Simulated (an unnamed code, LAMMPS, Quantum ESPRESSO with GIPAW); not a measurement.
# Melt-quench, DFT and GIPAW on a model phosphate glass

Which local units give which NMR lines? A small periodic model is made and every site computed. The system is a phosphate glass of 27 atoms, P6Ca3O18. Measured values for like units in real glasses exist for 31P in Q1 and 31P in Q2; they stand at the end.

This is a report of a sequence of runs, with most program output left out.

## (1) Melt and quench

A glass has no crystal structure to start from, so one is made by melting and cooling. A pair potential does this in seconds, where DFT would need days.

3 P2O5 and 3 CaO are placed at random in a cube, melted at 2600 K and cooled at 20 K/ps under a pair potential with partial charges, then annealed from 600 K and put through a short minimisation. The parameters are a working set for making starting structures, not a validated force field for this composition.

Input file glass.data:

```
glass

27 atoms
3 atom types

0 7.1920 xlo xhi
0 7.1920 ylo yhi
0 7.1920 zlo zhi

Masses

1 30.974 # P
2 40.078 # Ca
3 15.999 # O

Atoms # charge

1 1 3.0000 5.6175 0.2012 2.0381
2 1 3.0000 6.9585 2.9229 6.4672
3 1 3.0000 1.0943 4.6425 6.9374
4 1 3.0000 0.4047 4.1716 1.9657
5 1 3.0000 2.5594 2.4033 5.1714
6 1 3.0000 6.3512 2.3947 1.5970
7 2 1.2000 0.1496 2.0775 3.6830
8 2 1.2000 6.9188 6.5084 5.0602
9 2 1.2000 3.9394 4.0423 1.6457
10 3 -1.2000 1.8632 6.1771 1.5748
11 3 -1.2000 2.3075 1.3394 6.7858
12 3 -1.2000 4.9505 3.7719 5.7949
13 3 -1.2000 7.0172 0.8470 6.4652
14 3 -1.2000 2.9944 6.1692 4.2429
15 3 -1.2000 3.1092 2.2439 1.5418
16 3 -1.2000 0.9552 3.1148 5.1535
17 3 -1.2000 3.5087 1.1538 4.3207
18 3 -1.2000 2.4655 3.9844 4.1902
19 3 -1.2000 4.4857 5.8174 0.6132
20 3 -1.2000 5.4291 3.9996 0.5283
21 3 -1.2000 0.8866 5.2603 4.0314
22 3 -1.2000 3.7272 0.5876 0.5408
23 3 -1.2000 4.0748 2.6172 3.2081
24 3 -1.2000 4.4589 1.5944 6.0958
25 3 -1.2000 3.3689 5.1234 6.2179
26 3 -1.2000 5.6501 2.4477 4.0021
27 3 -1.2000 1.3687 0.8727 4.8076
```

Input file in.glass:

```
units metal
atom_style charge
boundary p p p
read_data glass.data
pair_style hybrid/overlay coul/dsf 0.25 8.0 pedone 5.5
pair_coeff * * coul/dsf
pair_coeff 1 1 pedone 0 1 1 20 # P-P
pair_coeff 1 2 pedone 0 1 1 20 # P-Ca
pair_coeff 1 3 pedone 0.831326 2.585833 1.80079 1 # P-O
pair_coeff 2 2 pedone 0 1 1 20 # Ca-Ca
pair_coeff 2 3 pedone 0.030211 2.241334 2.923245 5 # Ca-O
pair_coeff 3 3 pedone 0.042395 1.379316 3.618701 22 # O-O
neigh_modify every 1 delay 0 check yes one 4000
minimize 1e-6 1e-6 300 3000
reset_timestep 0
timestep 0.001
velocity all create 2600 6306 mom yes rot yes
thermo_style custom step temp pe press vol density
thermo 5000
fix 1 all nvt temp 2600 2600 0.1
run 20000
unfix 1
timestep 0.002
thermo 4791
dump 1 all custom 11500 quench.dump id type xs ys zs
dump_modify 1 sort id
fix 2 all nvt temp 2600 300 0.1
run 57500
unfix 2
undump 1
thermo 2500
fix 3 all npt temp 600 300 0.1 iso 1.0 1.0 1.0
run 15000
unfix 3
fix 4 all box/relax iso 0.0
minimize 1e-10 1e-8 2000 20000
write_dump all custom final.dump id type xs ys zs modify sort id
```

Command:

```
$ lmp -in in.glass -log none -nocite
```

## (2) Relaxing the model

NMR parameters follow bond lengths and angles closely, so the start is relaxed by DFT first. Cell and atoms are free.

This step: DFT, PBE, plane waves, PAW, scalar-relativistic, relaxation; PAW set soft_1 (unnamed code).

Input file input.yaml:

```yaml
crystal:
  lattice:
    - [7.167685708, 0.0, 0.0]
    - [0.0, 7.167685708, 0.0]
    - [0.0, 0.0, 7.167685708]
  atoms:
    - { symbol: P, position: [0.459518, 0.664992, 0.39603] }
    - { symbol: P, position: [0.892934, 0.637945, 0.411891] }
    - { symbol: P, position: [0.031978, 0.370829, 0.904886] }
    - { symbol: P, position: [0.971459, 0.781752, 0.017425] }
    - { symbol: P, position: [0.464944, 0.329615, 0.890688] }
    - { symbol: P, position: [0.960492, 0.22421, 0.302785] }
    - { symbol: Ca, position: [0.47731, 0.157097, 0.403106] }
    - { symbol: Ca, position: [0.480828, 0.841781, 0.893358] }
[... 15 atom lines left out ...]
    - { symbol: O, position: [0.567585, 0.504054, 0.836947] }
    - { symbol: O, position: [0.401843, 0.819954, 0.527844] }
    - { symbol: O, position: [0.932791, 0.427855, 0.3776] }
    - { symbol: O, position: [0.516091, 0.267297, 0.085102] }
  symmetry: { detect: false }
kpoints:
  mp_grid: { grid: [2, 2, 2] }
scf:
  occupations: { method: fermi_dirac, width: 0.05 }
hamiltonian:
  xc: pbe
  pseudopotentials: { kind: paw, paw: { folder: soft_1 } }
output:
  forces: true
  stress: true
relax:
  f_tol: 0.04
  max_steps: 100
  escape_saddle: false
  cell: { stress_tol: 0.4, fix: [] }
```

Command:

```
$ dft run input.yaml --threads 4 --pin off --max-ram 14336MiB --backend cpu --events-out ev --progress --plain --runs-dir out
```

It took 1.9 min on 4 threads of Arm Neoverse V2, shared host; peak memory 1.2 GiB.

Step by step (22 of 28):

```csv
step,energy less that of the first step (eV),largest force component (eV/Å),pressure (GPa),volume (Å³)
1,0.0000,2.9948,3.72,368.25
2,-1.1331,2.5495,2.80,367.69
4,-2.0947,0.7912,0.46,383.37
5,-2.4103,0.7696,-0.92,390.38
6,-2.6677,0.8763,-0.63,390.20
7,-2.8636,0.9123,-0.81,387.62
9,-3.0774,0.7286,-0.05,384.00
10,-3.1148,0.4383,-0.47,384.12
11,-3.1821,0.2769,-0.14,381.46
13,-3.1886,0.7062,0.14,379.13
14,-3.2214,0.2340,0.22,379.19
15,-3.2457,0.2147,0.09,378.57
16,-3.2619,0.2955,-0.56,378.70
18,-3.2760,0.1634,-0.10,379.07
19,-3.2829,0.0781,0.02,378.08
20,-3.2822,0.0498,-0.03,378.67
22,-3.2835,0.0168,0.00,378.43
23*,-3.3538,0.0167,0.32,378.43
24,-3.3037,0.2718,-0.41,384.06
25,-3.3551,0.0582,-0.01,381.29
27,-3.3558,0.0132,-0.02,381.52
28*,-3.3631,0.0132,-0.01,381.52
```

Relaxation steps marked * repeat the geometry before them on a plane-wave basis chosen anew for their cell, so energy and pressure can jump there. Other such steps can lie between the rows shown. Relaxation steps 13, 21, 24 were tried and not accepted.

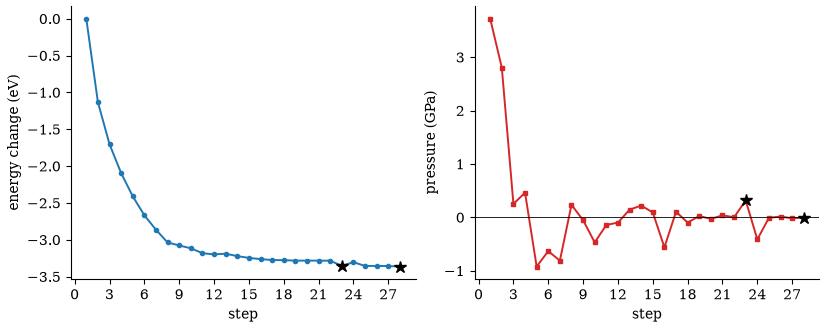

Energy and pressure along the relaxation. Stars mark steps on a basis chosen anew.

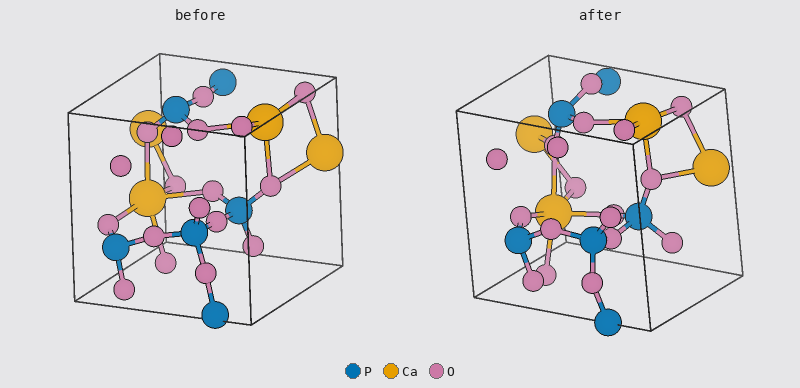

The structure before and after the relaxation, drawn at the same scale. Bonds to atoms that aren't drawn are left out.

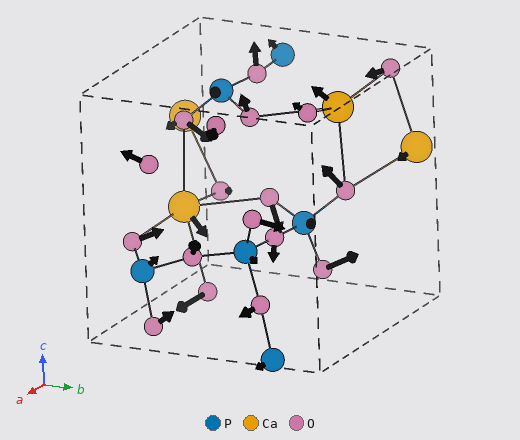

Displacements in the relaxation, exaggerated, measured against the changing cell; the longest in the cell stands for 1.18 Å. Bonds to atoms that aren't drawn are left out. Some periodic images of atoms are drawn too.

```csv
cell as run,before,after,change
a (Å),7.168,7.432,+3.7 %
b (Å),7.168,7.233,+0.9 %
c (Å),7.168,7.148,-0.3 %
α (°),90.00,95.24,+5.8 %
β (°),90.00,86.22,-4.2 %
γ (°),90.00,88.21,-2.0 %
volume (Å³/atom),13.64,14.13,+3.6 %
```

The atoms that moved most (Å, as changes of fractional coordinates times the final cell):

```csv
atom,dx,dy,dz,length
O19,0.241,1.012,0.550,1.177
O27,-0.229,-0.903,-0.612,1.115
O13,-0.632,0.306,-0.625,0.940
O25,0.433,-0.298,0.641,0.829
O17,0.161,0.312,-0.668,0.755
O23,-0.244,0.577,0.245,0.673
O12,-0.261,0.583,-0.204,0.671
Ca7,-0.105,0.362,-0.528,0.649
```

Final coordinates:

```
P Ca O
1.0
     7.42682    0.11998    0.24316
     0.11998    7.22470   -0.33107
     0.24316   -0.33107    7.13590
P Ca O
6 3 18
Direct
  0.48388 0.70346 0.40755
  0.90351 0.66470 0.39795
  0.03107 0.34173 0.93066
  0.98180 0.74815 0.99574
  0.43599 0.28939 0.86853
  0.94440 0.25562 0.33561
  0.46469 0.20421 0.33174
  0.50284 0.79265 0.93935
  0.17797 0.97581 0.62702
  0.80475 0.84867 0.99220
  0.15515 0.82571 0.92014
  0.94383 0.79876 0.55684
  0.39277 0.20796 0.67148
  0.70522 0.65629 0.34645
  0.01960 0.69986 0.20967
  0.99227 0.20324 0.77497
  0.40599 0.51705 0.35842
  0.23000 0.36149 0.98109
  0.43691 0.85631 0.28042
  0.92150 0.30566 0.12069
  0.95932 0.54160 0.88923
  0.11925 0.15016 0.35438
  0.76678 0.18306 0.39622
  0.53636 0.46713 0.88362
  0.45791 0.78173 0.61394
  0.96811 0.46314 0.44078
  0.49027 0.13856 0.99422
```

## (3) Field gradients

Nuclei with spin above ½ feel the field gradient, which sets the width and offset of their lines. It is a ground-state property, so one SCF run gives it.

This step: DFT, PBE, plane waves, PAW, scalar-relativistic, field gradients; PAW set soft_1, on the relaxed atoms.

Input file input.yaml:

```yaml
crystal:
  lattice:
    - [7.42682122, 0.11998108, 0.24316476]
    - [0.11998108, 7.22469904, -0.33106693]
    - [0.24316476, -0.33106693, 7.1358995]
  atoms:
    - { symbol: P, position: [0.48387788, 0.7034564, 0.40755416] }
    - { symbol: P, position: [0.90351227, 0.66470225, 0.39794725] }
[... 19 atom lines left out ...]
    - { symbol: O, position: [0.11924646, 0.150163, 0.35438092] }
    - { symbol: O, position: [0.76678307, 0.18306018, 0.39621806] }
    - { symbol: O, position: [0.53636337, 0.46713143, 0.88361609] }
    - { symbol: O, position: [0.45791306, 0.7817265, 0.61394312] }
    - { symbol: O, position: [0.96811408, 0.46314379, 0.44078362] }
    - { symbol: O, position: [0.49027317, 0.13856105, -0.00577804] }
  symmetry: { detect: false }
kpoints:
  mp_grid: { grid: [2, 2, 2] }
scf:
  occupations: { method: fixed }
hamiltonian:
  xc: pbe
  pseudopotentials: { kind: paw, frozen_core: stored, paw: { folder: soft_1 } }
output:
  forces: true
  stress: true
  efg: { quadrupole_moments_barn: { Ca: -0.0408, O: -0.02558 } }
  write_density: true
  write_potential: true
  elf: true
  volumetric_format: npy
```

It took 9.5 s on 4 threads; peak memory 1.2 GiB; 37 s of CPU time.

The largest coupling is 9.2 MHz, on O20 (bridging P-O-P).

## (4) The SCF step for GIPAW

The magnetic response is built on the occupied wave functions of its own program, converged tightly since errors pass straight into the currents.

A patched development version of Quantum ESPRESSO. The PAW files were made with ld1.x from the pslibrary 1.0.0 recipes, with GIPAW reconstruction switched on.

Input file scf.in:

```
&control
  calculation = 'scf'
  prefix = 'x'
  outdir = './tmp/'
  pseudo_dir = './'
/
&system
  ibrav = 0
  nat = 27
  ntyp = 3
  ecutwfc = 50
  ecutrho = 330
  nbnd = 84
  nosym = .true.
/
&electrons
  conv_thr = 1.0d-09
  mixing_beta = 0.7
  electron_maxstep = 100
/
ATOMIC_SPECIES
  P 30.974 P.pbe-n-kjpaw_psl.1.0.0-gipaw.UPF
  Ca 40.078 Ca.pbe-spn-kjpaw_psl.1.0.0-gipaw.UPF
  O 15.999 O.pbe-n-kjpaw_psl.1.0.0-gipaw.UPF
CELL_PARAMETERS angstrom
  7.42682122 0.11998108 0.24316476
  0.11998108 7.22469904 -0.33106693
  0.24316476 -0.33106693 7.13589950
ATOMIC_POSITIONS crystal
  P 0.48387788 0.70345640 0.40755416
  P 0.90351227 0.66470225 0.39794725
  P 0.03107266 0.34173313 0.93066456
  P 0.98180245 0.74815480 -0.00426199
  P 0.43599057 0.28938844 0.86852715
  P 0.94439581 0.25562284 0.33561180
  Ca 0.46469392 0.20420863 0.33173743
  Ca 0.50283794 0.79264987 0.93935226
[... 15 atom lines left out ...]
  O 0.53636337 0.46713143 0.88361609
  O 0.45791306 0.78172650 0.61394312
  O 0.96811408 0.46314379 0.44078362
  O 0.49027317 0.13856105 -0.00577804
K_POINTS automatic
  2 2 2 1 1 1
```

Command:

```
$ mpirun -np 4 pw.x -nk 2 -in scf.in > scf.out
```

## (5) Shieldings

A weak, long-wave magnetic field induces currents, and the field that they make at each nucleus is its shielding.

Input file nmr.in:

```
&inputgipaw
  job = 'nmr'
  prefix = 'x'
  tmp_dir = './tmp/'
  restart_mode = 'from_scratch'
  verbosity = 'low'
  q_gipaw = 0.01
  spline_ps = .true.
  conv_threshold = 1.0d-12
  use_nmr_macroscopic_shape = .false.
  pawproj(1) = .true.
  pawproj(2) = .true.
  pawproj(3) = .true.
/
```

Command:

```
$ mpirun -np 4 gipaw.x -in nmr.in > nmr.out
```

This build of gipaw.x prints that it isn't audited and that its numbers are no references by themselves.

The f-sum rule, a check on cutoff and mesh, is missed by at most 0.083 electrons on its diagonal, or 0.003 an atom.

## (6) NMR parameters atom by atom

To read the numbers as a spectroscopist would, each atom is sorted by its first and second neighbours.

To turn shieldings into shifts, lines fitted to measured solids are used. 31P: δ = (280.8 − σ) / 1.327, zero at 85 % H3PO4, fitted to 6 measured sites in AlPO4, BPO4, CaHPO4·2H2O, GaPO4, Li3PO4 and NH4H2PO4, with a scatter of 0.93 ppm (standard error over the points kept). Those crystals were relaxed in atoms and cell by the unnamed code on the PAW set used for this model (soft_1). The σ that goes into the line is σ_iso plus the shape term of a spherical sample, 7.6 ppm here. No line is used for 43Ca: fewer than four measured compounds were at hand. Of the shifts, some of 31P (fitted from -29.55 to 10.8 ppm) lie beyond the fitted range, where the error can exceed the scatter.

The shieldings hold no macroscopic shape term. Neighbours count within bond cut-offs, each next neighbour once, also across a shared edge; Qn counts bridges to any network cation, and angles are those at anions between two network cations; modifiers count anions within a fixed reach (Li 2.6, Na and Ca 3.0, Sr 3.2, Ba 3.4, K 3.45 Å to O), and bonds to H stay out of an anion's mean; (×n) marks like atoms. Qn is a tetrahedron with n bridging anions; a number in brackets is a coordination number. C_Q is for 17O and 43Ca.

```
atom      surroundings    further  mean bond (Å)  bridge angle (°)  σ_iso (ppm)  span (ppm)  δ_iso (ppm)  C_Q (MHz)   η_Q
  P1                Q1   next 1 P          1.566               149        292.5       202.2        -14.6          -     -
  P2                Q3   next 3 P          1.550               140        333.2       193.3        -45.2          -     -
  P3                Q3   next 3 P          1.550               137        325.6       199.5        -39.5          -     -
  P4                Q2   next 2 P          1.566               135        310.8       302.2        -28.4          -     -
  P5                Q1   next 1 P          1.575               134        288.3       216.5        -11.4          -     -
  P6                Q2   next 2 P          1.565               138        313.7       307.7        -30.6          -     -
 Ca7             Ca[6]          -          2.433                 -         1130          35            -       1.87  0.89
 Ca8             Ca[6]          -          2.435                 -         1142          49            -       2.50  0.34
 Ca9             Ca[6]          -          2.375                 -         1092          75            -      -3.31  0.49
 O10  non-bridging P-O  near 1 Ca          1.486                 -        130.1       110.9            -      -5.53  0.09
 O11  non-bridging P-O  near 2 Ca          1.508                 -        137.0        97.2            -      -5.96  0.15
 O12  non-bridging P-O  near 1 Ca          1.477                 -        136.8       100.6            -      -5.24  0.17
 O13  non-bridging P-O  near 2 Ca          1.534                 -        116.5       108.0            -      -6.14  0.25
 O14    bridging P-O-P          -          1.617               149        134.5       116.0            -      -9.17  0.22
 O15    bridging P-O-P          -          1.617               138        127.1       105.1            -      -9.07  0.27
 O16  non-bridging P-O  near 1 Ca          1.477                 -        133.3        87.1            -      -5.23  0.15
 O17  non-bridging P-O  near 1 Ca          1.505                 -        114.8       146.1            -      -5.63  0.16
 O18    bridging P-O-P          -          1.638               134        112.3        99.6            -      -8.16  0.38
 O19  non-bridging P-O  near 2 Ca          1.540                 -        116.0        82.7            -      -5.45  0.25
 O20    bridging P-O-P          -          1.606               143        131.0       111.7            -      -9.18  0.22
 O21    bridging P-O-P          -          1.609               132        124.5       101.8            -      -8.70  0.44
 O22  non-bridging P-O  near 2 Ca          1.506                 -        143.6        88.7            -      -5.97  0.16
 O23  non-bridging P-O  near 1 Ca          1.488                 -        127.5       120.8            -      -5.63  0.07
 O24  non-bridging P-O  near 1 Ca          1.505                 -        129.8       141.7            -      -5.83  0.17
 O25  non-bridging P-O  near 2 Ca          1.529                 -        112.8       113.5            -      -5.83  0.52
 O26    bridging P-O-P          -          1.610               133        124.5       104.8            -      -8.79  0.40
 O27  non-bridging P-O  near 2 Ca          1.536                 -        108.9        86.3            -      -5.75  0.19
```

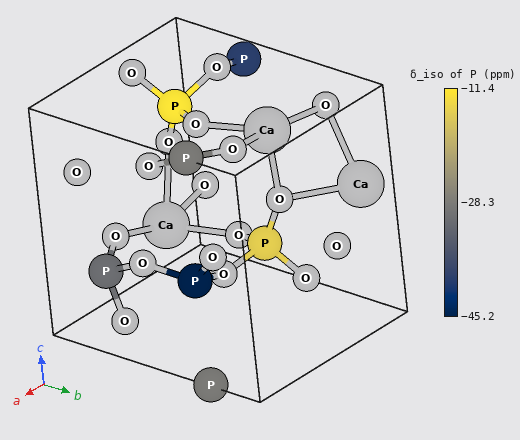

The P atoms coloured by δ_iso. Bonds to atoms that aren't drawn are left out. Some periodic images of atoms are drawn too.

Gathered by surroundings (P_Q = |C_Q| (1 + η²/3)^½):

```csv
nucleus,surroundings,atoms,scale,mean (ppm),range (ppm),mean P_Q (MHz)
31P,Q1,2,δ_iso,-13.0,-14.6 to -11.4,-
31P,Q2,2,δ_iso,-29.5,-30.6 to -28.4,-
31P,Q3,2,δ_iso,-42.4,-45.2 to -39.5,-
17O,non-bridging P-O,12,σ_iso,125.6,108.9 to 143.6,5.73
17O,bridging P-O-P,6,σ_iso,125.7,112.3 to 134.5,9.01
43Ca,Ca[6],3,σ_iso,1122,1092 to 1142,2.70
```

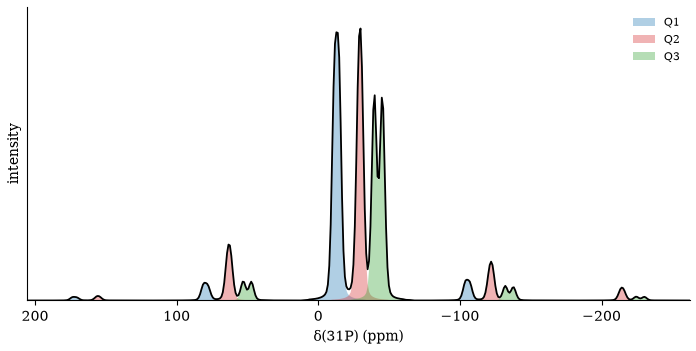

Simulated spectrum: 31P MAS at 15 kHz, 9.4 T (162.2 MHz), lines broadened by 4 ppm; rigid lattice, with dipolar and J couplings left out. Well-separated maxima, weaker and overlapping ones left out (ppm: height): 80: 0.07, 63: 0.21, 53: 0.07, -13: 0.99, -30: 1.00, -40: 0.75, -45: 0.75, -105: 0.08, -122: 0.14. Spinning sidebands lie 92 ppm apart.

## (7) Result

One setting is changed on the same model to see how far the values hang on it.

Mean and r.m.s. change of σ_iso (ppm) by element against the run above.

```
         run  P mean  P r.m.s.  O mean  O r.m.s.  Ca mean  Ca r.m.s.
cutoff 45 Ry    +0.0       0.0    -0.2       0.2     -5.3        5.3
```

## (8) Beside measured glasses

The compositions differ from the model's, so these are comparisons of like units and no test of the model as a whole.

```
nucleus  unit  quantity  model, mean  atoms            measured                                                 in                                                                                                                                         source
    31P    Q1     δ_iso    -13.0 ppm      2    -8.5 to -8.2 ppm  P2O5-CaO-Na2O glasses (P50Ca40, P45Ca45, P40Ca50)  “Non-linear dissolution mechanisms of sodium calcium phosphate glasses as a function of pH in various aqueous media” (2020; arxiv:2009.05765)
    31P    Q2     δ_iso    -29.5 ppm      2  -25.7 to -23.2 ppm  P2O5-CaO-Na2O glasses (P50Ca40, P45Ca45, P40Ca50)  “Non-linear dissolution mechanisms of sodium calcium phosphate glasses as a function of pH in various aqueous media” (2020; arxiv:2009.05765)
```

## (9) Summary of results

| Item | Value |
| --- | --- |
| non-bridging anions per network cation | 2.00 |
| 31P in Q1 | 2 atoms, mean δ_iso -13.0 ppm |
| 31P in Q2 | 2 atoms, mean δ_iso -29.5 ppm |
| 31P in Q3 | 2 atoms, mean δ_iso -42.4 ppm |
| 17O, non-bridging P-O | 12 atoms, mean σ_iso 125.6 ppm, mean P_Q 5.73 MHz |
| 17O, bridging P-O-P | 6 atoms, mean σ_iso 125.7 ppm, mean P_Q 9.01 MHz |
| 43Ca, Ca with 6 neighbours | 3 atoms, mean σ_iso 1122 ppm, mean P_Q 2.70 MHz |

In words: The 27 atoms fall into 6 classes of surroundings; 31P covers δ_iso -45.2 to -11.4 ppm over Q1, Q2 and Q3. The mean 31P shift falls with the number of bridging anions, by 13 to 16 ppm per bridge from Q1 to Q3, the order on which Qn assignments rest, though with so few atoms angles weigh in as well. Non-bridging oxygens have smaller couplings than bridging ones (mean P_Q 5.7 against 9.0 MHz), as their bonds to the modifiers are more ionic. The cell grew by 3.6 % in volume. With cutoff 45 Ry the shieldings of Ca move most, by 5.3 ppm r.m.s. Of the shifts compared, 31P in Q2 lies farthest from the measured value, by 5.0 ppm, and 31P in Q1 nearest, by 4.6 ppm. A cell this small, quenched at 20 K/ps, samples local units but gives no reliable shares of them. Strain and the lack of motion tend to raise the couplings of tetrahedral and modifier sites above measured ones. In tests on four oxide crystals this set-up gave field gradients 4 to 9 % above those of a second PAW code at oxygen, and 6 % below at Al in corundum. Semilocal functionals place the empty d states of Ca too low, which deshields neighbouring O and F too much. The k mesh (2×2×2, shifted) is coarse and was not converged for this cell.

[Logs are printed without paths, hosts, clocks, repeated set-up lines and the standing remarks that a program may print on its own settings, such as how far it seeks lower states.]

[Hosts, paths, dates, database ids (printed as entryN), source tags and the programs' standing remarks are cut or masked in the printed files.]

[Where a shifted k mesh is named, it is that of the shielding runs; field gradients and relaxations by the unnamed code can have run on the unshifted mesh.]

[This study's Quantum ESPRESSO runs used a patched development version (8.0dev).]
